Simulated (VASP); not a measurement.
## A VASP study of VN (Uakitite) (PBE + D3(BJ) + U): structure first, properties next

Wanted: the relaxed cell of VN (Uakitite) and its properties. The steps: magnetic order: ferromagnetic, magnetic order: antiferromagnetic, q = (0, 0, 1/2), magnetic order: antiferromagnetic, q = (1/2, 1/2, 0), the orders side by side, full relaxation (PBE + D3(BJ) + U), second relaxation, density, ELF and potential (PBE + D3(BJ) + U), band structure (PBE + D3(BJ) + U), density of states (PBE + D3(BJ) + U), field gradients at the nuclei (PBE + D3(BJ) + U) and independent-particle dielectric function (PBE + D3(BJ) + U). Left out of this account: 1 further run (relaxation: it shows nothing beyond the runs told). The start is a cell from a database of measured crystal structures.

Program: VASP 6.6.1. Level of theory: PBE with D3(BJ), DFT+U (V d 4 eV), spin-polarised from a ferromagnetic start (one magnetic atom a cell); plane waves and PAW (V_sv, N), in the first sound run; inputs show where later runs differ. Results are calculated unless marked as measured.

**1. The starting structure**

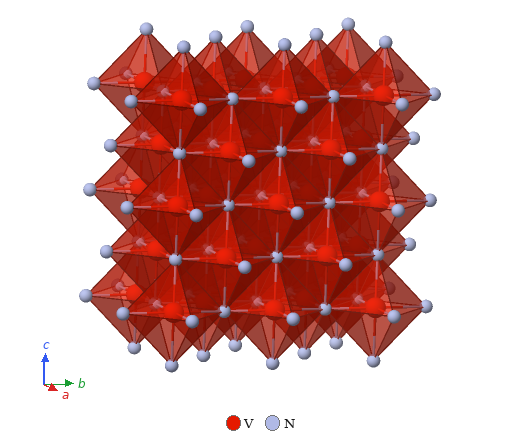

Start, viewed slightly off an axis; vanadium red, nitrogen light blue. 1×2×2 cells are drawn. This picture shows the conventional cell, with its axes. Some periodic images of atoms are drawn too.

**2. Magnetic order: ferromagnetic**

The properties of a magnet depend on its order, so a few collinear patterns are compared first on the cell as listed, beginning with all moments parallel. PBE, the usual starting point, adds the gradient of the density. A dispersion term adds the long-range attraction that semilocal functionals lack. D3 with Becke-Johnson damping keeps a finite attraction at short range. A Hubbard U penalises fractional filling of the localised shell, which semilocal functionals favour.

The input, INCAR:

```
SYSTEM = VN
PREC = Accurate
ENCUT = 520
EDIFF = 1E-06
NELM = 100
ISMEAR = 0
SIGMA = 0.05
LREAL = .FALSE.
ALGO = Normal
GGA = PE
IVDW = 12
NBANDS = 18
ISPIN = 2
MAGMOM = 2 0
LDAU = .TRUE.
LDAUTYPE = 2
LDAUL = 2 -1
LDAUU = 4 0
LDAUJ = 0 0
LDAUPRINT = 1
LASPH = .TRUE.
LMAXMIX = 4
LORBIT = 11
LWAVE = .FALSE.
LCHARG = .FALSE.
KPAR = 4
ISIF = 2
```

The input, POSCAR:

```
VN
1.0
    0.0000000000      2.0640000000      2.0640000000
    2.0640000000      0.0000000000      2.0640000000
    2.0640000000      2.0640000000      0.0000000000
V N
1 1
Direct
    0.0000000000      0.0000000000      0.0000000000
    0.5000000000      0.5000000000      0.5000000000
```

The input, KPOINTS:

```
Automatic mesh
0
Gamma
9 9 9
0 0 0
```

PAW data sets: V_sv and N (PBE family, release 64).

Command:

```
$ mpirun -np 4 vasp_std
```

Log:

```text
[banner, memory and clock lines left out]
running    4 mpi-ranks, on    1 nodes
 distrk:  each k-point on    1 cores,    4 groups
 distr:  one band on    1 cores,    1 groups

 POSCAR found type information on POSCAR V N
 POSCAR found :  2 types and       2 ions
 LDA part: xc-table for (Slater+PW92), standard interpolation
 POSCAR, INCAR and KPOINTS ok, starting setup
 FFT: planning ... GRIDC
 FFT: planning ... GRID_SOFT
 FFT: planning ... GRID
 WAVECAR not read
 entering main loop
       N       E                     dE             d eps       ncg     rms          rms(c)
DAV:   1     0.151960093968E+03    0.15196E+03   -0.93094E+03  2544   0.113E+03
DAV:   2    -0.150449187629E+02   -0.16701E+03   -0.15882E+03  2628   0.344E+02
DAV:   3    -0.204787858348E+02   -0.54339E+01   -0.53883E+01  2668   0.660E+01
DAV:   4    -0.205091436854E+02   -0.30358E-01   -0.30352E-01  2668   0.542E+00
DAV:   5    -0.205093118303E+02   -0.16814E-03   -0.16814E-03  2646   0.405E-01    0.297E+01
DAV:   6    -0.158193182733E+02    0.46900E+01   -0.17131E+01  3038   0.528E+01    0.102E+01
DAV:   7    -0.152835079111E+02    0.53581E+00   -0.45309E+00  2622   0.238E+01    0.882E+00
DAV:   8    -0.153433324517E+02   -0.59825E-01   -0.49975E-01  2616   0.748E+00    0.281E+00
DAV:   9    -0.154169476204E+02   -0.73615E-01   -0.19239E-01  2608   0.368E+00    0.188E+00
DAV:  10    -0.153990142498E+02    0.17933E-01   -0.32464E-02  2620   0.195E+00    0.127E+00
DAV:  11    -0.153870084176E+02    0.12006E-01   -0.20146E-02  2552   0.139E+00    0.572E-01
DAV:  12    -0.153863377893E+02    0.67063E-03   -0.35806E-03  2642   0.664E-01    0.285E-01
DAV:  13    -0.153872476758E+02   -0.90989E-03   -0.20292E-03  2566   0.490E-01    0.123E-01
DAV:  14    -0.153872121971E+02    0.35479E-04   -0.39709E-04  2594   0.249E-01    0.436E-02
DAV:  15    -0.153872504608E+02   -0.38264E-04   -0.38970E-05  2544   0.521E-02    0.203E-02
DAV:  16    -0.153872531483E+02   -0.26875E-05   -0.18985E-05  2590   0.513E-02    0.140E-02
DAV:  17    -0.153872556555E+02   -0.25072E-05   -0.38437E-06  2498   0.215E-02    0.822E-03
DAV:  18    -0.153872572168E+02   -0.15613E-05   -0.69950E-07  1504   0.714E-03    0.367E-03
DAV:  19    -0.153872573397E+02   -0.12288E-06   -0.19450E-07  1282   0.367E-03
   1 F= -.16300861E+02 E0= -.16299774E+02  d E =-.217329E-02  mag=     1.8684
```

It took 19 s on 4 MPI ranks of AMD EPYC 7R43, shared host; peak memory 0.55 GiB; 72 s of CPU time.

Lines that name or quote the potential files are left out of all logs, and their timing lines are given in words.

OUTCAR, selected parts (step 2):

```text
ion  position               nearest neighbor table
   1  0.000  0.000  0.000-   2 2.06   2 2.06   2 2.06   2 2.06   2 2.06   2 2.06
   2  0.500  0.500  0.500-   1 2.06   1 2.06   1 2.06   1 2.06   1 2.06   1 2.06

  LATTYP: Found a face centered cubic cell.
 ALAT       =     4.1280000000

 Subroutine GETGRP returns: Found 48 space group operations
 (whereof 48 operations were pure point group operations)

The static configuration has the point symmetry O_h .

 Found     35 irreducible k-points:

   k-points           NKPTS =     35   k-points in BZ     NKDIM =     35   number of bands    NBANDS=     18

   dimension x,y,z NGX =    24 NGY =   24 NGZ =   24
   dimension x,y,z NGXF=    48 NGYF=   48 NGZF=   48

   ENCUT  =  520.0 eV  38.22 Ry    6.18 a.u.   5.43  5.43  5.43*2*pi/ulx,y,z

   NELECT =      18.0000    total number of electrons

 k-points in reciprocal lattice and weights: Automatic mesh
   0.00000000  0.00000000  0.00000000       0.001
   0.11111111  0.00000000  0.00000000       0.011
   0.22222222  0.00000000  0.00000000       0.011
   0.33333333  0.00000000  0.00000000       0.011
   0.44444444  0.00000000  0.00000000       0.011
   0.11111111  0.11111111  0.00000000       0.008
   0.22222222  0.11111111  0.00000000       0.033
   0.33333333  0.11111111  0.00000000       0.033
   0.44444444  0.11111111  0.00000000       0.033
[...]
-0.33333333  0.44444444  0.11111111       0.033
  -0.33333333  0.44444444  0.22222222       0.033

atom =   1  type =  1  l = 2

 onsite density matrix

spin component  1

  0.6385 -0.0000 -0.0000  0.0000  0.0000
 -0.0000  0.6385  0.0000 -0.0000 -0.0000
 -0.0000  0.0000  0.2843 -0.0000 -0.0000
  0.0000 -0.0000 -0.0000  0.6385 -0.0000
  0.0000 -0.0000 -0.0000 -0.0000  0.2843

spin component  2

  0.0758  0.0000 -0.0000 -0.0000  0.0000
  0.0000  0.0758  0.0000 -0.0000 -0.0000
 -0.0000  0.0000  0.2116 -0.0000  0.0000
 -0.0000 -0.0000 -0.0000  0.0758 -0.0000
  0.0000 -0.0000  0.0000 -0.0000  0.2116

 occupancies and eigenvectors

  o =  0.0758  v =  0.0000  0.0000  0.0000  0.0000  0.0000  1.0000 -0.0017  0.0000  0.0093 -0.0000      0.0000  0.0000  0.0000  0.0000  0.0000  0.0000  0.0000  0.0000  0.0000  0.0000
  o =  0.0758  v =  0.0000  0.0000  0.0000  0.0000  0.0000 -0.0093 -0.0360 -0.0000  0.9993  0.0000      0.0000  0.0000  0.0000  0.0000  0.0000  0.0000  0.0000  0.0000  0.0000  0.0000
  o =  0.0758  v =  0.0000  0.0000  0.0000  0.0000  0.0000 -0.0014 -0.9993 -0.0000 -0.0361 -0.0000      0.0000  0.0000  0.0000  0.0000  0.0000  0.0000  0.0000  0.0000  0.0000  0.0000
  o =  0.2116  v =  0.0000  0.0000  0.0000  0.0000  0.0000 -0.0000 -0.0000  0.0009  0.0000 -1.0000      0.0000  0.0000  0.0000  0.0000  0.0000  0.0000  0.0000  0.0000  0.0000  0.0000
  o =  0.2116  v =  0.0000  0.0000  0.0000  0.0000  0.0000  0.0000  0.0000 -1.0000 -0.0000 -0.0009      0.0000  0.0000  0.0000  0.0000  0.0000  0.0000  0.0000  0.0000  0.0000  0.0000
  o =  0.2843  v =  0.0000 -0.0000 -0.0111  0.0000 -0.9999  0.0000  0.0000  0.0000  0.0000  0.0000      0.0000  0.0000  0.0000  0.0000  0.0000  0.0000  0.0000  0.0000  0.0000  0.0000
  o =  0.2843  v =  0.0000 -0.0000 -0.9999  0.0000  0.0111  0.0000  0.0000  0.0000  0.0000  0.0000      0.0000  0.0000  0.0000  0.0000  0.0000  0.0000  0.0000  0.0000  0.0000  0.0000
  o =  0.6385  v =  1.0000  0.0000  0.0000  0.0000  0.0000  0.0000  0.0000  0.0000  0.0000  0.0000      0.0000  0.0000  0.0000  0.0000  0.0000  0.0000  0.0000  0.0000  0.0000  0.0000
  o =  0.6385  v =  0.0000  0.9255 -0.0000  0.3787 -0.0000  0.0000  0.0000  0.0000  0.0000  0.0000      0.0000  0.0000  0.0000  0.0000  0.0000  0.0000  0.0000  0.0000  0.0000  0.0000
  o =  0.6385  v =  0.0000 -0.3787  0.0000  0.9255  0.0000  0.0000  0.0000  0.0000  0.0000  0.0000      0.0000  0.0000  0.0000  0.0000  0.0000  0.0000  0.0000  0.0000  0.0000  0.0000

 average (electrostatic) potential at core
       1 -69.3973       2 -57.5515

 E-fermi :  11.6461

 spin component 1
 k-point     1 :       0.0000    0.0000    0.0000
  band No.  band energies     occupation
    ...
      7       9.1414      1.00000
      8       9.1416      1.00000
      9      10.0211      1.00000
     10      10.0211      1.00000
     11      10.0211      1.00000
     12      11.9566      0.00000
     13      11.9568      0.00000
     14      17.6932      0.00000
     15      25.5375      0.00000
     16      31.0479      0.00000
    ...

 k-point     2 :       0.1111    0.0000    0.0000
  band No.  band energies     occupation
    ...
      7       8.6707      1.00000
      8       8.6708      1.00000
      9       9.7848      1.00000
     10       9.7849      1.00000
     11      10.4618      1.00000
     12      13.0354      0.00000
     13      13.0356      0.00000
     14      18.3373      0.00000
     15      25.3190      0.00000
     16      30.7755      0.00000
    ...

 k-point     3 :       0.2222    0.0000    0.0000
  band No.  band energies     occupation
    ...
      7       7.5467      1.00000
      8       7.5468      1.00000
      9      10.1950      1.00000
     10      10.1951      1.00000
     11      10.9601      1.00000
     12      14.7478      0.00000
     13      14.7480      0.00000
     14      19.3933      0.00000
     15      24.6008      0.00000
     16      29.6073      0.00000
    ...

 k-point     4 :       0.3333    0.0000    0.0000
  band No.  band energies     occupation
    ...
      7       6.6571      1.00000
      8       6.6572      1.00000
      9      10.8130      1.00000
     10      10.8131      1.00000
     11      11.6014      0.89671
     12      16.2868      0.00000
     13      16.2870      0.00000
     14      19.1378      0.00000
     15      24.7835      0.00000
     16      27.8032      0.00000
    ...

 k-point     5 :       0.4444    0.0000    0.0000
  band No.  band energies     occupation
    ...
      6       2.9904      1.00000
      7       6.1888      1.00000
      8       6.1889      1.00000
      9      11.2652      1.00000
     10      11.2654      1.00000
     11      12.2505      0.00000
     12      17.2464      0.00000
     13      17.2466      0.00000
     14      18.0636      0.00000
     15      25.7036      0.00000
    ...

 k-point     6 :       0.1111    0.1111    0.0000
  band No.  band energies     occupation
    ...
      7       8.5223      1.00000
      8       8.5223      1.00000
      9       8.8492      1.00000
     10      10.8984      1.00000
     11      10.8984      1.00000
     12      12.0662      0.00000
     13      13.6287      0.00000
     14      18.6580      0.00000
     15      25.3844      0.00000
     16      30.3135      0.00000
    ...

 Edisp (eV)   -0.91360

  Total       2.57323     2.57323     2.57323     0.00000    -0.00000     0.00000
  in kB     234.43926   234.43926   234.43926     0.00000    -0.00000     0.00000
  external pressure =      234.44 kB  Pullay stress =        0.00 kB

  energy-cutoff  :      520.00
  volume of cell :       17.59
      direct lattice vectors                 reciprocal lattice vectors
     0.000000000  2.064000000  2.064000000    -0.242248062  0.242248062  0.242248062
     2.064000000  0.000000000  2.064000000     0.242248062 -0.242248062  0.242248062
     2.064000000  2.064000000  0.000000000     0.242248062  0.242248062 -0.242248062

 POSITION                                       TOTAL-FORCE (eV/Angst)
 -----------------------------------------------------------------------------------
      0.00000      0.00000      0.00000         0.000000     -0.000000     -0.000000
      2.06400      2.06400      2.06400        -0.000000      0.000000      0.000000
 -----------------------------------------------------------------------------------
    total drift:                                0.000000     -0.000000     -0.000000

  FREE ENERGIE OF THE ION-ELECTRON SYSTEM (eV)
  ---------------------------------------------------
  free  energy   TOTEN  =       -16.3008608049 eV

  energy  without entropy=      -16.2986875185  energy(sigma->0) =      -16.29977416

 total charge
# of ion       s       p       d       tot
------------------------------------------
    1        2.245   6.287   3.101  11.633
    2        1.246   2.563   0.000   3.809
--------------------------------------------------
tot          3.491   8.850   3.101  15.442

 magnetization (x)
# of ion       s       p       d       tot
------------------------------------------
    1        0.010   0.007   1.826   1.842
    2       -0.009  -0.081   0.000  -0.090
--------------------------------------------------
tot          0.001  -0.074   1.826   1.752

[... 6 further parts left out ...]
```

The k-mesh is coarse for a metal. At this level the cell is under a pressure of 23.4 GPa, so at these settings it is away from equilibrium.

This step gave:

| Quantity | Value |
| --- | --- |
| SCF cycles | 19 |
| electrons | 18 |
| bands | 18 |
| irreducible k-points | 35 |
| symmetry operations | 48 |
| free energy (TOTEN) | -16.30 eV |
| energy at zero smearing | -16.30 eV |
| Fermi energy | 11.65 eV |
| pressure | 23.44 GPa |
| moment of the cell, from the last line of the log | 1.868 μB |
| metallic | yes |

Spin moment in the PAW sphere by atom:

| atom | spin moment in the PAW sphere (μB) |
| --- | --- |
| V1 | 1.84 |
| N2 | -0.09 |

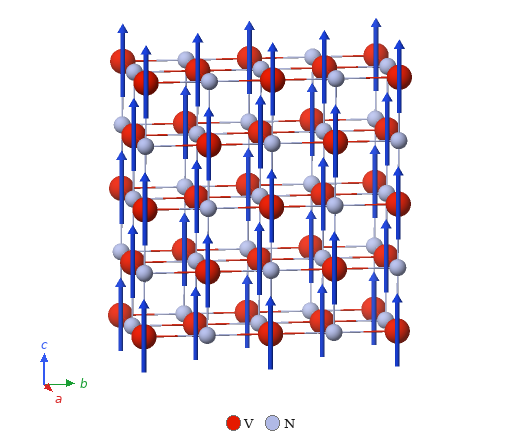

Spin moment in the PAW sphere as arrows, the longest 1.84 μB. Up and down stand for the sign. Arrows give size and sign along the axis of quantisation, drawn up and down the page. 1×2×2 conventional cells are drawn. Some periodic images of atoms are drawn too.

The run ends ferromagnetic with a largest moment of 1.84 μB, and the mesh shows no gap.

(Continued in part 2 of 10.)

[Lines on the potential files, build, host, timing and source positions are cut from VASP's logs without a mark.]

[Logs are printed without paths, hosts, clocks, repeated set-up lines and the standing remarks that a program may print on its own settings, such as how far it seeks lower states.]

[Hosts, paths, dates, database ids (printed as entryN), source tags and the programs' standing remarks are cut or masked in the printed files.]

[A measured line is paired with the nearest computed mode of its activity, which favours agreement.]

[In band tables of VASP the shares of atoms and orbitals are scaled to a sum of 1 inside the atoms' spheres.]
